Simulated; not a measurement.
# Ti3TlSb5: a trial structure relaxed, part 2 of 4

Where does this trial cell of Ti3TlSb5 go when cell and atoms are let free?

DFT PBE, scalar-relativistic, plane waves, PAW. Earlier steps stand in the parts before.

### 3 Coarse relaxation

input.yaml: that of step 2 with these lines changed.

```diff
@@ -28 +28,6 @@
   eigenvalues: true
+relax:
+  adjacent_minimum: "off"
+  f_tol: 0.04
+  max_steps: 70
+  cell: { stress_tol: 0.4 }
```

Started as:

```
> dft run input.yaml --threads 1 --pin off --max-ram 2560MiB --backend cpu --events-out ev --progress --plain --runs-dir out
```

Log:

```text
Warning: RAYON_NUM_THREADS=1 ignored (pool sized by the plan → 1); use --threads N
Engine: dft, x86_64-unknown-linux-gnu
Pseudopotentials: kind: paw
Pseudopotential: Ti, paw, valence charge 12, recommended cutoff 420 eV (normal), Ti.paw
Pseudopotential: Tl, paw, valence charge 13, recommended cutoff 420 eV (normal), Tl.paw
Pseudopotential: Sb, paw, valence charge 15, recommended cutoff 420 eV (normal), Sb.paw
Functional definition: PBE
  parameter kappa = 0.804
  parameter beta = 0.06672455060314922
  exchange = pbe_x(kappa = kappa, mu = beta*pi^2/3)
  correlation = pbe_c(beta = beta)
Crystal: 9 atoms, lattice volume = 209.486 Å³
Basis set: ecut = 420 eV, 4143 PW (Γ), exchange–correlation on 100×100×60 points (8 copies of the dense FFT grid, shifted against one another)
Bands: 75, of which v1, the nominal top of the filled ones, is band 62 counted from 1 (61 counted from 0)
Symmetry: 12 space group operations
Space group: P-62m (ITA 189), of the structure as read, at distance tolerance 5.9e-5 Å
k-points: 9 of 36 (time reversal used)
Non-local potential: Ti, projectors of the file, l = 0: 3, l = 1: 2, l = 2: 3, l = 3: 1
Non-local potential: Tl, projectors of the file, l = 0: 2, l = 1: 2, l = 2: 2, l = 3: 1
Non-local potential: Sb, projectors of the file, l = 0: 2, l = 1: 2, l = 2: 2, l = 3: 2
PAW form: soft (Blöchl's): semilocal exchange-correlation on the pseudo side does not see the compensation charge
PAW one-centre angular grid: Ti, 590 points (default); XC on 64 Gauss nodes
PAW one-centre angular grid: Tl, 590 points (default); XC on 64 Gauss nodes
PAW one-centre angular grid: Sb, 590 points (default); XC on 64 Gauss nodes
Initial density: superposition of atomic densities (neutral atoms: chi_scale 0, normalization atom), corrected by the library's trained network
Initial wavefunctions: pseudopotential atomic-orbital guess
Functional: x = pbe(κ = 0.804, μ = 0.2195149727645171), c = pbe(β = 0.06672455060314922)
SCF iter   1: F=—  HF=-51359.442954 eV  |F-HF|=—  |Δ(HF+E_count)|=         —  Δρ=6.57e-3  dr2=8.30e-2  ethr=1.77e-3  ⟨swp⟩=6.3  Hψ=2837  notcnv=0
preconditioner: auto → Kerker (q_TF=auto, 2.500 Å⁻¹)  [metal: Δε(μ)=0.045 eV  Ē_g=7.202 eV  σ=0.100 eV  W_gap=0.24  n_scr=56 (ndim 8)  ℏωp=18.1 eV  f_vac=0.000  D(μ)=14.72/eV (n_scr^D=166)]
SCF iter   2: F=—  HF=-51359.436275 eV  |F-HF|=—  |Δ(HF+E_count)|=   6.68e-3  Δρ=3.13e-3  dr2=1.75e-2  ethr=6.70e-5  ⟨swp⟩=1.8  Hψ=801  notcnv=0
SCF iter   3: F=—  HF=-51359.436387 eV  |F-HF|=—  |Δ(HF+E_count)|=   1.12e-4  Δρ=9.99e-4  dr2=2.39e-3  ethr=1.41e-5  ⟨swp⟩=2.0  Hψ=687  notcnv=0
SCF iter   4: F=—  HF=-51359.436466 eV  |F-HF|=—  |Δ(HF+E_count)|=   7.87e-5  Δρ=1.94e-4  dr2=9.43e-5  ethr=1.92e-6  ⟨swp⟩=2.0  Hψ=787  notcnv=0
SCF iter   5: F=—  HF=-51359.436555 eV  |F-HF|=—  |Δ(HF+E_count)|=   8.96e-5  Δρ=6.97e-5  dr2=1.23e-5  ethr=7.60e-8  ⟨swp⟩=2.0  Hψ=841  notcnv=0
SCF iter   6: F=—  HF=-51359.436554 eV  |F-HF|=—  |Δ(HF+E_count)|=   8.02e-7  Δρ=1.80e-5  dr2=1.19e-6  ethr=9.95e-9  ⟨swp⟩=2.0  Hψ=852  notcnv=0
SCF iter   7: F=-51359.436554 eV  HF=-51359.436554 eV  |F-HF|=3.08e-8  |Δ(HF+E_count)|=   6.33e-8  Δρ=5.15e-6  dr2=5.65e-8  ethr=8.06e-11  ⟨swp⟩=8.1  Hψ=2826  notcnv=0
SCF 1 converged in 7 iterations: F = -51359.436554 eV  dr2 = 5.65e-8
relax step   1: F+E_penalty+E_count = -51359.43655435 eV  Δ(F+E_penalty+E_count) = +0.000e0 eV  max|allowed force component| = 2.562e0 eV/Å  Δτ_max = 0.0000 Å  P = +7.895 GPa  Ω = 209.486 Å³  (7 SCF iters, dr2 threshold 1.00e-7 eV, accepted)
Crystal: 9 atoms, lattice volume = 224.232 Å³
Basis set: ecut = 420 eV, 4401 PW (Γ), exchange–correlation on 100×100×60 points (8 copies of the dense FFT grid, shifted against one another)
Initial density: handed on by an earlier stage of this run
Initial wavefunctions: those handed on with the density
iter 1 solved again at ethr=3.97e-4 eV; its pass at ethr=3.10e-3 eV (dr2=4.92e-1 eV) is discarded
SCF iter   1: F=—  HF=-51361.083592 eV  |F-HF|=—  |Δ(HF+E_count)|=         —  Δρ=9.88e-3  dr2=5.40e-1  ethr=3.97e-4  ⟨swp⟩=1.0  Hψ=3502  notcnv=0
preconditioner: auto → Kerker (q_TF=auto, 2.472 Å⁻¹)  [metal: Δε(μ)=0.014 eV  Ē_g=7.021 eV  σ=0.100 eV  W_gap=0.08  n_scr=56 (ndim 8)  ℏωp=17.5 eV  f_vac=0.000  D(μ)=15.57/eV (n_scr^D=166)]
SCF iter   2: F=—  HF=-51361.038016 eV  |F-HF|=—  |Δ(HF+E_count)|=   4.56e-2  Δρ=5.09e-3  dr2=1.57e-1  ethr=3.97e-4  ⟨swp⟩=1.8  Hψ=723  notcnv=0
SCF iter   3: F=—  HF=-51361.017836 eV  |F-HF|=—  |Δ(HF+E_count)|=   2.02e-2  Δρ=8.79e-4  dr2=3.94e-3  ethr=1.26e-4  ⟨swp⟩=2.0  Hψ=759  notcnv=0
SCF iter   4: F=—  HF=-51361.017396 eV  |F-HF|=—  |Δ(HF+E_count)|=   4.41e-4  Δρ=3.12e-4  dr2=2.98e-4  ethr=3.18e-6  ⟨swp⟩=2.0  Hψ=835  notcnv=0
SCF iter   5: F=—  HF=-51361.017391 eV  |F-HF|=—  |Δ(HF+E_count)|=   5.03e-6  Δρ=1.09e-4  dr2=3.18e-5  ethr=2.41e-7  ⟨swp⟩=2.1  Hψ=893  notcnv=0
SCF iter   6: F=—  HF=-51361.017388 eV  |F-HF|=—  |Δ(HF+E_count)|=   2.52e-6  Δρ=3.11e-5  dr2=3.07e-6  ethr=2.57e-8  ⟨swp⟩=2.0  Hψ=946  notcnv=0
SCF iter   7: F=-51361.017388 eV  HF=-51361.017388 eV  |F-HF|=1.76e-7  |Δ(HF+E_count)|=   6.80e-8  Δρ=9.98e-6  dr2=3.69e-7  ethr=7.26e-10  ⟨swp⟩=8.0  Hψ=2711  notcnv=0
SCF 2 converged in 7 iterations: F = -51361.017388 eV  dr2 = 3.69e-7
relax step   2: F+E_penalty+E_count = -51361.01738807 eV  Δ(F+E_penalty+E_count) = -1.581e0 eV  max|allowed force component| = 5.794e-1 eV/Å  Δτ_max = 0.1950 Å  P = +0.168 GPa  Ω = 224.232 Å³  energy of the carried Pulay correction = -3.577e-3 eV  (7 SCF iters, dr2 threshold 9.00e-7 eV, accepted)
Crystal: 9 atoms, lattice volume = 222.489 Å³
Basis set: ecut = 420 eV, 4317 PW (Γ), exchange–correlation on 100×100×60 points (8 copies of the dense FFT grid, shifted against one another)
iter 1 solved again at ethr=1.40e-4 eV; its pass at ethr=3.10e-3 eV (dr2=1.74e-1 eV) is discarded
SCF iter   1: F=—  HF=-51361.993598 eV  |F-HF|=—  |Δ(HF+E_count)|=         —  Δρ=6.45e-3  dr2=1.75e-1  ethr=1.40e-4  ⟨swp⟩=1.9  Hψ=3407  notcnv=0
preconditioner: auto → Kerker (q_TF=auto, 2.475 Å⁻¹)  [metal: Δε(μ)=0.033 eV  Ē_g=6.913 eV  σ=0.100 eV  W_gap=0.18  n_scr=68 (ndim 8)  ℏωp=17.6 eV  f_vac=0.000  D(μ)=11.98/eV (n_scr^D=112)]
SCF iter   2: F=—  HF=-51361.968015 eV  |F-HF|=—  |Δ(HF+E_count)|=   2.56e-2  Δρ=3.84e-3  dr2=8.23e-2  ethr=1.40e-4  ⟨swp⟩=1.0  Hψ=675  notcnv=0
SCF iter   3: F=—  HF=-51361.948118 eV  |F-HF|=—  |Δ(HF+E_count)|=   1.99e-2  Δρ=7.24e-4  dr2=3.91e-3  ethr=6.63e-5  ⟨swp⟩=2.0  Hψ=815  notcnv=0
SCF iter   4: F=—  HF=-51361.947457 eV  |F-HF|=—  |Δ(HF+E_count)|=   6.61e-4  Δρ=3.07e-4  dr2=3.51e-4  ethr=3.15e-6  ⟨swp⟩=2.0  Hψ=822  notcnv=0
SCF iter   5: F=—  HF=-51361.947277 eV  |F-HF|=—  |Δ(HF+E_count)|=   1.80e-4  Δρ=7.39e-5  dr2=1.67e-5  ethr=2.83e-7  ⟨swp⟩=2.0  Hψ=809  notcnv=0
SCF iter   6: F=—  HF=-51361.947276 eV  |F-HF|=—  |Δ(HF+E_count)|=   9.26e-7  Δρ=2.51e-5  dr2=1.26e-6  ethr=1.35e-8  ⟨swp⟩=2.0  Hψ=857  notcnv=0
SCF iter   7: F=-51361.947276 eV  HF=-51361.947276 eV  |F-HF|=6.91e-10  |Δ(HF+E_count)|=   1.35e-7  Δρ=6.13e-6  dr2=9.05e-8  ethr=7.26e-10  ⟨swp⟩=7.4  Hψ=2980  notcnv=0
SCF 3 converged in 7 iterations: F = -51361.947276 eV  dr2 = 9.05e-8
relax step   3: F+E_penalty+E_count = -51361.94727608 eV  Δ(F+E_penalty+E_count) = -9.299e-1 eV  max|allowed force component| = 5.580e-1 eV/Å  Δτ_max = 0.0821 Å  P = -0.138 GPa  Ω = 222.489 Å³  energy of the carried Pulay correction = -3.167e-3 eV  (7 SCF iters, dr2 threshold 9.00e-7 eV, accepted)
[... from here on, the SCF cycles and remarks between the steps are left out ...]
relax step   4: F+E_penalty+E_count = -51362.75728406 eV  Δ(F+E_penalty+E_count) = -8.100e-1 eV  max|allowed force component| = 3.944e-1 eV/Å  Δτ_max = 0.0969 Å  P = +0.862 GPa  Ω = 218.487 Å³  energy of the carried Pulay correction = -2.213e-3 eV  (7 SCF iters, dr2 threshold 9.00e-7 eV, accepted)
relax step   5: F+E_penalty+E_count = -51363.30291809 eV  Δ(F+E_penalty+E_count) = -5.456e-1 eV  max|allowed force component| = 5.660e-1 eV/Å  Δτ_max = 0.0596 Å  P = -2.360 GPa  Ω = 227.868 Å³  energy of the carried Pulay correction = -4.422e-3 eV  (6 SCF iters, dr2 threshold 9.00e-7 eV, accepted)
relax step   6: F+E_penalty+E_count = -51363.25710514 eV  Δ(F+E_penalty+E_count) = +4.581e-2 eV  max|allowed force component| = 1.041e0 eV/Å  Δτ_max = 0.1199 Å  P = +4.079 GPa  Ω = 216.995 Å³  energy of the carried Pulay correction = -1.852e-3 eV  (7 SCF iters, dr2 threshold 9.00e-7 eV, rejected (line search))
relax step   7: F+E_penalty+E_count = -51363.48758573 eV  Δ(F+E_penalty+E_count) = -1.847e-1 eV  max|allowed force component| = 1.556e-1 eV/Å  Δτ_max = 0.0443 Å  P = -0.683 GPa  Ω = 224.098 Å³  energy of the carried Pulay correction = -3.546e-3 eV  (9 SCF iters, accepted)
relax step   8: F+E_penalty+E_count = -51363.50042577 eV  Δ(F+E_penalty+E_count) = -1.284e-2 eV  max|allowed force component| = 5.742e-3 eV/Å  Δτ_max = 0.0120 Å  P = -0.029 GPa  Ω = 222.780 Å³  energy of the carried Pulay correction = -3.236e-3 eV  (6 SCF iters, dr2 threshold 9.00e-7 eV, accepted)
relax step   9: F+E_penalty+E_count = -51363.55882019 eV  Δ(F+E_penalty+E_count) = -5.839e-2 eV  max|allowed force component| = 7.365e-3 eV/Å  Δτ_max = 0.0000 Å  P = +0.522 GPa  Ω = 222.780 Å³  stress off target by 8.27e-1 GPa  SCF on the basis re-selected at this cell (its energy is not comparable with the rows above)  (6 SCF iters)
relax step  10: F+E_penalty+E_count = -51363.56788076 eV  Δ(F+E_penalty+E_count) = -9.061e-3 eV  max|allowed force component| = 2.812e-2 eV/Å  Δτ_max = 0.0133 Å  P = -0.288 GPa  Ω = 226.179 Å³  energy of the carried Pulay correction = -7.579e-4 eV  (6 SCF iters, dr2 threshold 9.00e-7 eV, accepted)
relax step  11: F+E_penalty+E_count = -51363.57232359 eV  Δ(F+E_penalty+E_count) = -4.443e-3 eV  max|allowed force component| = 1.903e-2 eV/Å  Δτ_max = 0.0132 Å  P = -0.051 GPa  Ω = 224.683 Å³  energy of the carried Pulay correction = -4.076e-4 eV  (6 SCF iters, dr2 threshold 7.08e-7 eV, accepted)
iter 1 solved again at ethr=6.75e-8 eV; its pass at ethr=3.10e-3 eV (dr2=8.37e-5 eV) is discarded
SCF iter   1: F=—  HF=-51363.572777 eV  |F-HF|=—  |Δ(HF+E_count)|=         —  Δρ=8.52e-5  dr2=4.54e-7  ethr=6.75e-8  ⟨swp⟩=4.0  Hψ=4553  notcnv=0
preconditioner: auto → Kerker (q_TF=auto, 2.471 Å⁻¹)  [metal: Δε(μ)=0.080 eV  Ē_g=6.958 eV  σ=0.100 eV  W_gap=0.42  n_scr=68 (ndim 8)  ℏωp=17.5 eV  f_vac=0.000  D(μ)=8.95/eV (n_scr^D=74)]
SCF iter   2: F=—  HF=-51363.572654 eV  |F-HF|=—  |Δ(HF+E_count)|=   1.23e-4  Δρ=4.33e-5  dr2=1.25e-7  ethr=3.66e-10  ⟨swp⟩=2.0  Hψ=883  notcnv=0
iter 3 did not close the SCF: its close was put off for the readings that it lacked (scf_convergence_deferred on its scf_iter line)
SCF iter   3: F=-51363.572680 eV  HF=-51363.572680 eV  |F-HF|=9.31e-10  |Δ(HF+E_count)|=   2.62e-5  Δρ=9.96e-7  dr2=2.61e-9  ethr=1.01e-10  ⟨swp⟩=2.0  Hψ=876  notcnv=0
iter 4 did not close the SCF: its close was put off for the readings that it lacked (scf_convergence_deferred on its scf_iter line)
SCF iter   4: F=-51363.572680 eV  HF=-51363.572680 eV  |F-HF|=3.78e-10  |Δ(HF+E_count)|=  7.57e-10  Δρ=4.59e-7  dr2=7.39e-10  ethr=2.11e-12  ⟨swp⟩=2.1  Hψ=927  notcnv=0
iter 5 did not close the SCF: its close was put off for the readings that it lacked (scf_convergence_deferred on its scf_iter line)
SCF iter   5: F=-51363.572680 eV  HF=-51363.572680 eV  |F-HF|=1.46e-11  |Δ(HF+E_count)|=  4.80e-10  Δρ=1.51e-7  dr2=8.19e-11  ethr=1.00e-12  ⟨swp⟩=1.1  Hψ=676  notcnv=0
SCF iter   6: F=-51363.572680 eV  HF=-51363.572680 eV  |F-HF|=7.28e-12  |Δ(HF+E_count)|=  7.28e-12  Δρ=5.62e-8  dr2=6.48e-12  ethr=1.00e-12  ⟨swp⟩=2.4  Hψ=1546  notcnv=0
SCF 12 converged in 6 iterations: F = -51363.572680 eV  dr2 = 6.48e-12
relax step  12: F+E_penalty+E_count = -51363.57268022 eV  Δ(F+E_penalty+E_count) = -3.566e-4 eV  max|allowed force component| = 1.899e-2 eV/Å  Δτ_max = 0.0000 Å  P = -0.054 GPa  Ω = 224.683 Å³  stress off target by 1.07e-1 GPa  SCF on the basis re-selected at this cell (its energy is not comparable with the rows above)  (6 SCF iters)
basis re-selected at this cell: Δ(F+E_penalty+E_count) = -3.566e-4 eV, ΔP = -0.004 GPa vs the last step (what re-selecting the basis moved, of the pressure what is left beyond the Pulay correction that the steps carried, after the strain that the cell walked since its last selection, with what the two solves' SCF thresholds leave and, on support functions, any second-order correction that the steps lacked; it is no measure of the basis error at this ecutwfc). This SCF's stress stands 1.07e-1 GPa from its target on what of the cell is left free (relax.cell.stress_tol is 4.00e-1 GPa) and its largest allowed force component is 1.90e-2 eV/Å (relax.f_tol is 4.00e-2 eV/Å): within both
SCF converged after 6 iterations
Free energy (F): -51363.572680 eV
Harris-Foulkes:  -51363.572680 eV  (|F-HF|=7.28e-12)
Internal energy: -51363.527947 eV  (E = F + TS)
E sigma→0 (E₀):  -51363.550314 eV
Entropy (-TS):   -0.044733 eV (-4.970 meV/atom)
Fermi energy:    11.520340 eV
--- Per-component energies (eV) ---
  E_band       = -1272.101513
  E_kinetic    = 2185.083471
  E_local      = -11404.160686  (includes V_loc(G=0)·N_el)
  E_nonlocal   = 2162.856437
  E_hartree    = 5019.245985
  E_xc         = -1214.212302
  E_vxc        = -988.030008  (∫ρ·V_xc dr)
  E_paw        = -36189.410475  (= ΣΔE_a)
  E_vpaw       = -3266.343263  (= ΣTr[D̂ρ^β])
  E_aug_tail   = 0.000394  (compensation charges beyond the density's cutoff)
  E_ewald      = -11922.930771
  E_smearing   = -0.044733  (= −TS)
  E_closure    = 0.000000  (closes the sum)
  Σ components = -51363.572680   (vs F -51363.572680, Δ=0.00e0)
--- Forces (eV/Å), atoms counted from 1 ---
  atom   1  Ti     0.01898506    -0.00000000     0.00000000
  atom   2  Ti    -0.00949253     0.01644154     0.00000000
  atom   3  Ti    -0.00949253    -0.01644154     0.00000000
  atom   4  Tl    -0.00000000     0.00000000     0.00000000
  atom   5  Sb    -0.01033703    -0.00000000     0.00000000
  atom   6  Sb     0.00516851    -0.00895213     0.00000000
  atom   7  Sb     0.00516851     0.00895213     0.00000000
  atom   8  Sb    -0.00000000     0.00000000     0.00000000
  atom   9  Sb     0.00000000    -0.00000000     0.00000000
  max |Σ_I F_I| component: 9.37e-17 eV/Å
--- Stress (GPa, compression-positive) ---
       -0.028235       0.000000       0.000000
        0.000000      -0.028235       0.000000
        0.000000       0.000000      -0.106621
  P = ⅓ Tr σ = -0.0544 GPa (-0.544 kbar)
--- Band table (eV; the first three rows and the last of 9) ---
  k-point 0: bands = ["-45.9600", "-45.9598", "-45.9598", "-22.3153", "-22.3087", "-22.3087", "-22.2075", "-22.2075", "-22.2053", "-22.1687", "-22.1687", "-22.1685", "-17.6972", "-17.6972", "-17.6558", "-17.6558", "-17.6517", "-17.6457", "-17.5990", "-17.5990", "-17.5936", "-17.5936", "-17.5871", "-17.5871", "-17.5772", "-17.5580", "-17.5425", "-17.5425", "-17.5392", "-17.5339", "-17.5339", "-17.5023", "-17.4984", "-17.4984", "-17.4936", "-17.4922", "-17.4922", "-0.6663", "-0.3714", "-0.2913", "-0.2913", "-0.1398", "-0.1398", "1.1461", "1.3853", "1.3853", "2.0429", "5.7172", "5.7172", "5.9691", "8.1512", "8.1512", "10.3864", "10.3864", "10.5225", "10.5254", "10.7233", "10.7233", "10.7707", "11.0999", "11.0999", "11.2526", "12.0713", "12.0713", "12.1000", "12.1000", "12.2596", "12.3392", "12.3392", "12.4142", "12.6324", "12.9389", "13.7705", "13.8431", "14.2765"]
  k-point 1: bands = ["-45.9589", "-45.9586", "-45.9586", "-22.3128", "-22.3073", "-22.3073", "-22.2061", "-22.2061", "-22.2040", "-22.1883", "-22.1880", "-22.1880", "-17.6957", "-17.6957", "-17.6538", "-17.6538", "-17.6456", "-17.6390", "-17.6041", "-17.6041", "-17.5938", "-17.5938", "-17.5908", "-17.5908", "-17.5659", "-17.5622", "-17.5463", "-17.5463", "-17.5330", "-17.5330", "-17.5290", "-17.5062", "-17.5018", "-17.5018", "-17.4791", "-17.4791", "-17.4790", "-0.3413", "-0.3413", "-0.1900", "-0.1900", "-0.1895", "-0.1058", "1.5385", "1.8787", "1.8787", "2.6991", "6.0620", "6.3795", "6.3795", "8.0263", "8.3550", "8.3550", "8.9397", "9.4123", "9.4862", "9.4862", "10.4352", "10.4352", "11.0687", "11.0687", "11.1259", "11.5428", "11.5428", "11.7650", "11.7783", "12.2554", "12.2554", "12.4832", "12.9797", "12.9797", "13.2481", "13.2481", "13.3775", "13.3814"]
  k-point 2: bands = ["-45.9578", "-45.9575", "-45.9575", "-22.3102", "-22.3059", "-22.3059", "-22.2080", "-22.2072", "-22.2072", "-22.2047", "-22.2047", "-22.2027", "-17.6943", "-17.6943", "-17.6520", "-17.6520", "-17.6404", "-17.6336", "-17.6094", "-17.6094", "-17.5947", "-17.5947", "-17.5935", "-17.5935", "-17.5665", "-17.5536", "-17.5502", "-17.5502", "-17.5323", "-17.5323", "-17.5179", "-17.5102", "-17.5051", "-17.5051", "-17.4653", "-17.4653", "-17.4640", "-0.4450", "-0.4450", "-0.1672", "-0.1672", "-0.0147", "0.7120", "2.0598", "2.5355", "2.5355", "4.2284", "4.5941", "6.5703", "7.3574", "7.3574", "7.4386", "7.4496", "7.4496", "8.5326", "9.0274", "9.0274", "10.0345", "10.3846", "10.3846", "10.7224", "10.7224", "11.6073", "11.6073", "12.1078", "12.3570", "12.3570", "12.3787", "12.4490", "12.9726", "13.0563", "13.0652", "13.0652", "13.3310", "13.3310"]
  k-point 8: bands = ["-45.9576", "-45.9576", "-45.9575", "-22.3081", "-22.3081", "-22.3059", "-22.2076", "-22.2076", "-22.2072", "-22.2048", "-22.2037", "-22.2037", "-17.6845", "-17.6794", "-17.6794", "-17.6690", "-17.6336", "-17.6336", "-17.6070", "-17.6030", "-17.6030", "-17.5975", "-17.5795", "-17.5720", "-17.5720", "-17.5578", "-17.5578", "-17.5495", "-17.5382", "-17.5245", "-17.5245", "-17.5067", "-17.5067", "-17.5064", "-17.4664", "-17.4639", "-17.4639", "-0.4562", "-0.4562", "-0.1665", "-0.1665", "-0.0136", "1.2536", "1.2536", "2.0112", "3.8555", "3.8555", "4.8347", "6.2996", "6.2996", "7.0775", "7.7337", "8.1430", "8.1430", "8.4188", "8.4188", "9.1142", "9.9263", "9.9263", "10.7423", "11.2069", "11.6367", "11.6367", "11.9390", "11.9766", "12.1591", "12.1591", "12.4896", "12.4896", "12.8136", "12.9199", "12.9245", "12.9245", "13.1736", "13.1736"]
--- Relaxed structure (10 steps of the walk, 9 accepted, 2 SCFs on fresh bases) ---
  F+E_penalty+E_count = -51363.57268022 eV   max|allowed force component| = 1.899e-2 eV/Å   (the final SCF, on the basis selected at the relaxed cell)
  cell:  # Å, volume = 224.6830 Å³
    - [8.450364207606073, 0.0, 0.0]
    - [-4.225182103803037, 7.318230075017619, 0.0]
    - [0.0, 0.0, 3.6331947883985993]
  atoms:
    - { symbol: Ti, position: [0.5517596931711864, 2.120157536540027e-19, 0.0] }
    - { symbol: Ti, position: [-1.1102230246251565e-16, 0.5517596931711862, 0.0] }
    - { symbol: Ti, position: [0.4482403068288138, 0.4482403068288138, 0.0] }
    - { symbol: Tl, position: [1.2862620281739206e-18, 2.1201575365400282e-19, 0.0] }
    - { symbol: Sb, position: [0.293568579019424, 2.120157536540027e-19, 0.5] }
    - { symbol: Sb, position: [0.0, 0.293568579019424, 0.5] }
    - { symbol: Sb, position: [0.706431420980576, 0.7064314209805759, 0.5] }
    - { symbol: Sb, position: [0.33333333333333326, 0.6666666666666665, 0.5] }
    - { symbol: Sb, position: [0.6666666666666666, 0.33333333333333326, 0.5] }
```

Wall time 2.7 min (1 thread of Intel Xeon Platinum 8488C (Sapphire Rapids), shared host); peak memory 0.59 GiB.

Relaxation path:

| step | E - E(step 1) (eV/cell) | largest force component (eV/Å) | pressure (GPa) | volume (Å³) |
| --- | --- | --- | --- | --- |
| 1 | 0.0000 | 2.5620 | 7.89 | 209.49 |
| 2 | -1.5808 | 0.5794 | 0.17 | 224.23 |
| 3 | -2.5107 | 0.5580 | -0.14 | 222.49 |
| 4 | -3.3207 | 0.3944 | 0.86 | 218.49 |
| 5 | -3.8664 | 0.5660 | -2.36 | 227.87 |
| 6 | -3.8206 | 1.0411 | 4.08 | 216.99 |
| 7 | -4.0510 | 0.1556 | -0.68 | 224.10 |
| 8 | -4.0639 | 0.0057 | -0.03 | 222.78 |
| 9 | -4.1223 | 0.0074 | 0.52 | 222.78 |
| 10 | -4.1313 | 0.0281 | -0.29 | 226.18 |
| 11 | -4.1358 | 0.0190 | -0.05 | 224.68 |
| 12 | -4.1361 | 0.0190 | -0.05 | 224.68 |

Step 1 is the start. Steps 9, 12 each repeat the geometry before them on a plane-wave basis chosen anew, so the energy can jump there without any move. Step 6 was tried and not accepted.

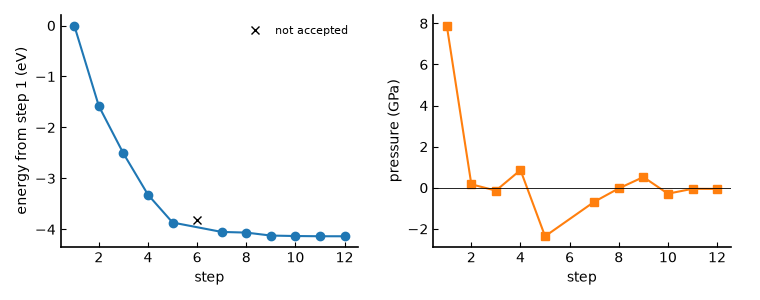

Energy and pressure along the relaxation.

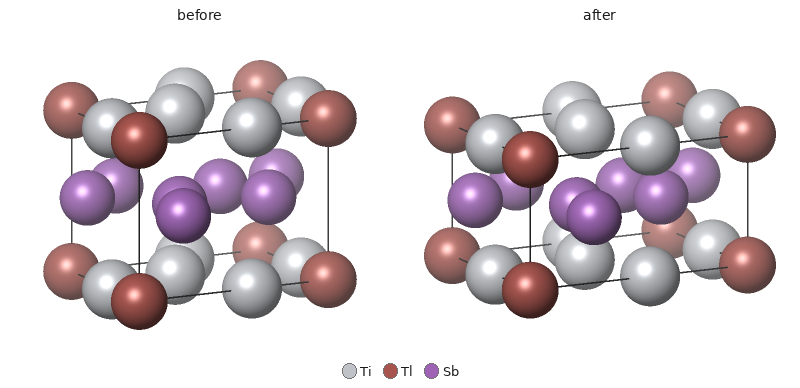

Before and after, at one scale.

|  | before | after | change |
| --- | --- | --- | --- |
| a (Å) | 7.348 | 8.450 | +15.0 % |
| b (Å) | 7.348 | 8.450 | +15.0 % |
| c (Å) | 4.480 | 3.633 | -18.9 % |
| volume (Å³/atom) | 23.28 | 24.96 | +7.3 % |
| shortest distance (Å) | 2.819 | 2.839 | +0.7 % |
| space group (0.01 Å) | P-62m | P-62m | same |

The run keeps the 12 symmetry operations of the start, so it could not have lowered the symmetry.

(Continued in part 3 of 4.)
